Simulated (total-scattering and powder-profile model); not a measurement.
# CaF₂: G(r) from the crystal structure

Fluorite (CaF₂), cubic, space group Fm3̄m (No. 225), a = 5.462 Å. Total scattering of neutrons by this structure would give the G(r) below, computed and cut at Q = 35 Å⁻¹.

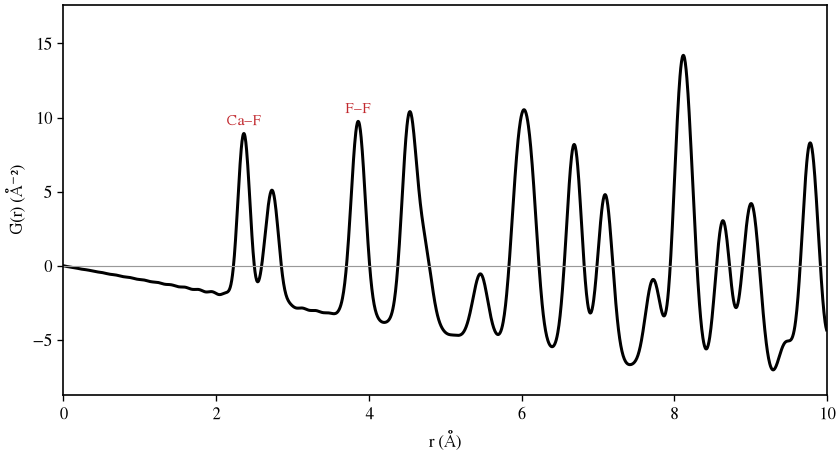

The first peak, at 2.36 Å, comes from Ca–F pairs: in the structure Ca has eight F neighbours at 2.37 Å. Next come F–F pairs at 2.73 Å. Below the first distance there are no pairs, so G(r) falls along −4πρ₀r, here with ρ₀ = 0.074 atoms/Å³; the ripples on that line and between the peaks come from the cut at Q = 35 Å⁻¹.

| pair | distance (Å) | neighbours per first atom |
| --- | --- | --- |
| Ca–F | 2.37 | 8 |
| F–F | 2.73 | 6 |
| Ca–Ca | 3.86 | 12 |
| F–F | 3.86 | 12 |
| Ca–F | 4.53 | 24 |
| F–F | 4.73 | 8 |
| Ca–Ca | 5.46 | 6 |
